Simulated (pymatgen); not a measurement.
# MnO₂ seen with X-rays and with neutrons

Pyrolusite (MnO₂), tetragonal, space group P4₂/mnm (No. 136), with a = 4.398 Å and c = 2.873 Å. The two patterns below are simulations from the same structure, for Co Kα₁ radiation (1.7890 Å) and neutrons of 1.494 Å (without magnetic scattering). The axis d doesn’t depend on the wavelength, so lines of the same planes stand at the same place.

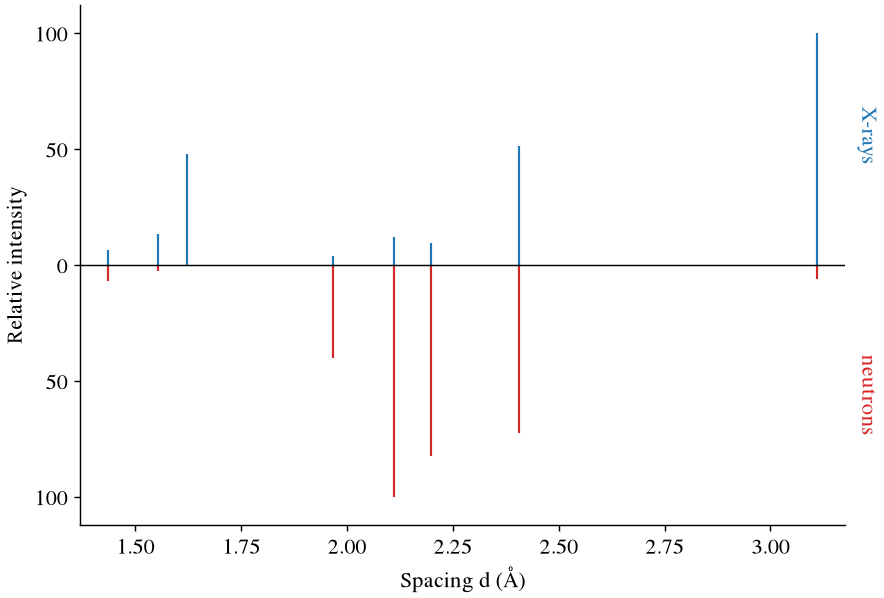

In the range that both cover, (110) (d = 3.110 Å) is the strongest line with X-rays and (111) (d = 2.110 Å) with neutrons. (111) goes from 12 % with X-rays to 100 % with neutrons. (110) goes from 100 % with X-rays to 6 % with neutrons. X-rays scatter from electrons, so Mn with 25 of them outweighs O with 8, and the atoms' scattering falls off towards small d. Neutrons scatter from nuclei, without such a fall-off, and with scattering lengths that have nothing to do with the number of electrons: −3.7 fm for Mn and 5.8 fm for O. The negative sign of Mn means a phase opposite to that of the other nuclei. The X-ray pattern was computed with B factors of 1.0 to 1.3 Å², the neutron pattern with a B factor of 0.5 Å². Both patterns are scaled to their strongest line in the range shown, and some weak lines are left out.

Run times and hardware (pymatgen, MnO2), all on 1 thread of Arm Neoverse N1, shared host:

| run | wall time |
| --- | --- |
| X-ray powder pattern | 2.2 s |
| neutron powder pattern | 2.2 s |
